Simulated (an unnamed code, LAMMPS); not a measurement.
## Amorphous polycarbonate of ethylene (as short chains C26O24H38) at 300 K (176 atoms): a reference run and its variants

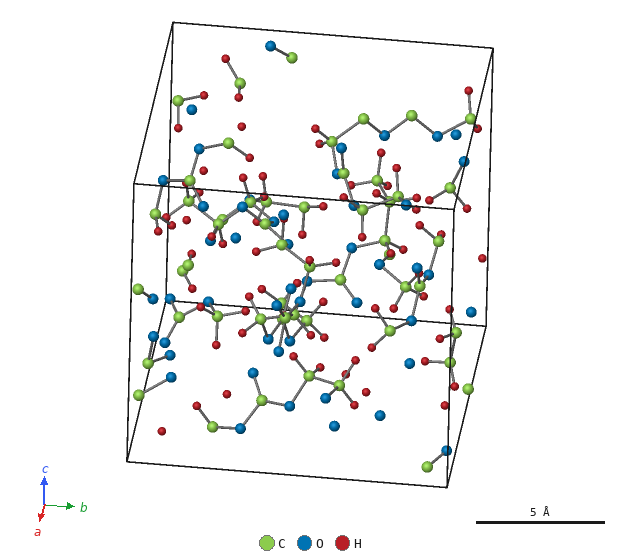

The cell (carbon green, oxygen blue, hydrogen red). Bonds to atoms that aren't drawn are left out. Some periodic images of atoms are drawn too.

Density of this cell: 1.21 g/cm³. The cell holds 176 atoms: 52 C, 48 O and 76 H. Cell: a = 12.616 Å, b = 12.616 Å, c = 12.616 Å, α = 90.0°, β = 90.0°, γ = 90.0°. 2 polycarbonate of ethylene chains of 8 units with methyl end groups placed at random, at 1.22 g/cm³; overlaps pushed apart, then 20 ps at 800 K with MMFF94 bonds, angles, torsions, charges and radii (Halgren, J. Comput. Chem. 17, 490 (1996)) in harmonic and 12-6 forms. Snapshot after 30 ps at 300 K and fixed volume.

Geometry: as in the input.

Reference run: Kohn-Sham DFT, PBE+D4, PAW (set soft_2), plane waves (unnamed code), cutoff 420 eV, Γ point, fixed occupations.

- r.m.s. force component: 0.9498 eV/Å
- pressure: 0.293 GPa
- gap (highest filled to lowest empty level): 5.197 eV
- SCF cycles: 10
- time: 19 s on 8 threads of Arm Neoverse V2, shared host

Variants, in no order:
A. own harder PAW set (930 eV)
B. cutoff 250 eV
C. dispersion off
D. k-mesh 2×2×2

**Question.** Rank the variants by how far their forces lie from the reference's, least first.

D, C, A, B.

```
                       variant  Δ force, r.m.s. (meV/Å)  share of r.m.s. force (%)
               D. k-mesh 2×2×2                    0.273                     0.0287
             C. dispersion off                     5.52                      0.581
A. own harder PAW set (930 eV)                     11.0                       1.16
              B. cutoff 250 eV                      390                       41.1
```

[Logs are printed without paths, hosts, clocks, repeated set-up lines and the standing remarks that a program may print on its own settings, such as how far it seeks lower states.]

[Hosts, paths, dates, database ids (printed as entryN), source tags and the programs' standing remarks are cut or masked in the printed files.]

[The MMFF94 radii named for the starting cell were scaled by 0.96; in molecules described by MMFF94, hydrogen bound to N, O or S took a small fixed 12-6 site in their place.]
